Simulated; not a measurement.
# How the atoms sit in BaMn₂As₂

BaMn₂As₂ in the tetragonal space group I4/mmm, with a = 4.172 Å and c = 13.546 Å. Cell and atoms were relaxed with RPBE.

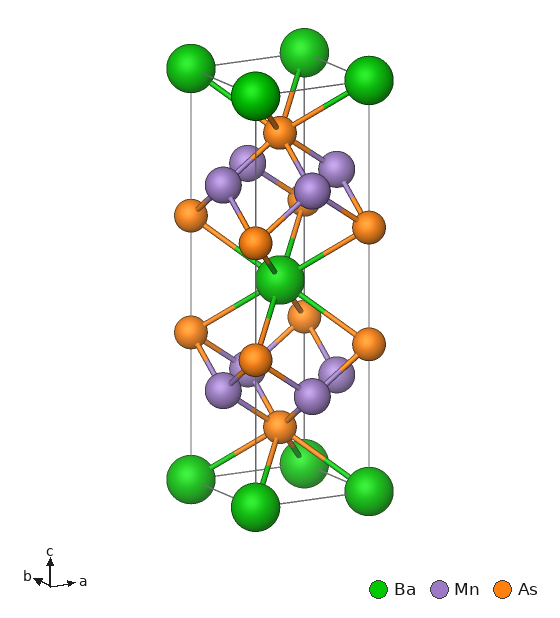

An atom on a face belongs half to this cell, one on an edge a quarter and one at a corner an eighth, since the neighbouring cells share it. That gives:

```
element        place  drawn  share of each  atoms
     Ba  at a corner      8            1/8      1
     Ba       inside      1              1      1
     Mn    on a face      8            1/2      4
     As   on an edge      8            1/4      2
     As       inside      2              1      2
```

So the cell holds 2 Ba, 4 Mn and 4 As, which is two formula units of BaMn₂As₂.

Its volume is 235.82 Å³ and the atoms in it weigh 794.09 u, so the density is 794.09 × 1.6605 / 235.82 = 5.59 g/cm³.

Measured cost: 2.1 min on 8 threads of Arm Neoverse V1, shared host (cell relaxation, RPBE, spin-polarised, BaMn2As2, 5 atoms, k-mesh 10×10×10, cutoff 420 eV).
